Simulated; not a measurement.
# Relaxation around Te on the S site in SrAl₂S₄

Te on the S site in SrAl₂S₄, a crystal with space group Cccm: charge state −1, in a supercell of 56 atoms whose total spin moment was set to 1 μB. The atoms were relaxed with PBEsol.

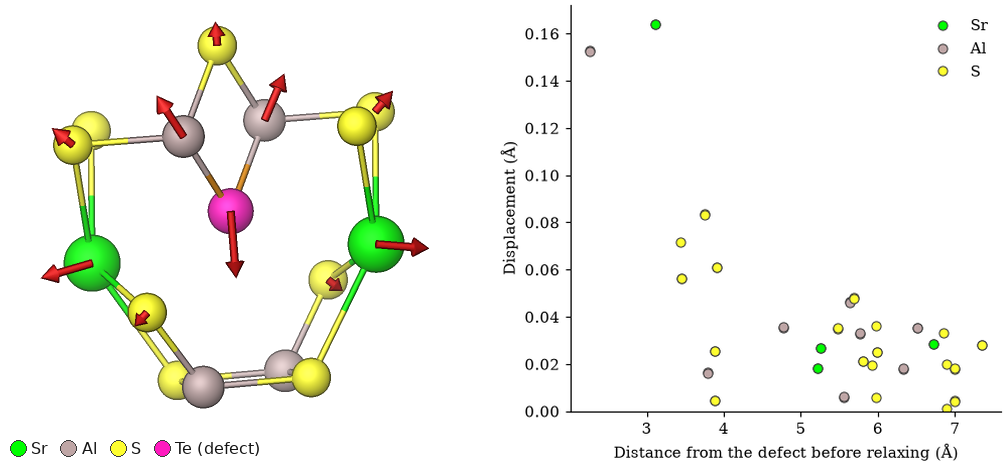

Left: the surroundings of the defect before relaxing, with arrows 7 times as long as the displacements. Right: how far each other atom moves.

The nearest neighbours of the Te atom are two Al. Their distance from it grows from 2.27 to 2.57 Å on average. Te itself leaves the site's centre by 0.20 Å. The largest displacement of another atom is 0.16 Å; beyond 5.9 Å, half the shortest distance between a defect and its periodic image, no atom moves by more than 0.04 Å.

The run (relaxation of atoms, PBEsol, spin-polarised, Sr8Al16TeS31, 56 atoms, charge -1, k-mesh 1×1×1, cutoff 420 eV) took 65 s on 4 threads of Arm Neoverse V2, shared host.
